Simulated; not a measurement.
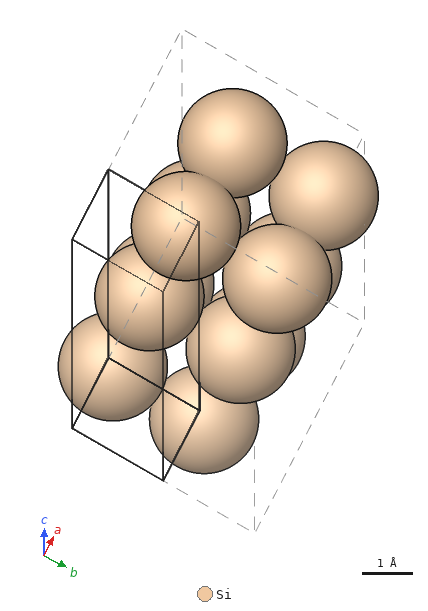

View from a general direction, drawn as a space-filling model. A 3×2×1 array of cells is drawn; the conventional unit cell has the solid edges.

Si, space group P-1 (No. 2), a = 2.64 Å, b = 2.64 Å, c = 4.55 Å, α = 90.00°, β = 90.00°, γ = 120.00°.

Method used: unnamed code, DFT r2SCAN, scalar-relativistic, plane waves, PAW. It ran with wavefunction cutoff 500 eV, a 24×24×14 grid in reciprocal space, Gaussian smearing of 0.15 eV, no spin polarisation.

Question: Is it conducting or gapped at this level?

Answer: A metal: bands cross the Fermi level.

Question: Under what pressure is the structure?

Answer: The computed pressure is 35.3 GPa (compressed: it would expand). The stress isn't hydrostatic: its largest component is 66.2 GPa.

Origin of the cell: a structure listed in the Materials Project. The cell was then strained or its atoms displaced on purpose. It was run through an electronic-structure code as a DFT input.

At this level of theory the run's own cell isn't at rest (compressed, at 35 GPa and forces up to 7.9 eV/Å), so its distances can differ from those at equilibrium, the more so the softer the solid.

Timing: the r2SCAN single point behind this (2 atoms in its input) needed 18 s on 2 threads of AMD EPYC 9R45 (Zen 5), with a peak memory of 1.6 GiB. Command: `dft run input.yaml --threads 2 --pin off --max-ram 5120MiB --backend cpu --events-out ev --progress --plain --runs-dir out`. The host was shared with other jobs. The program was a development build.
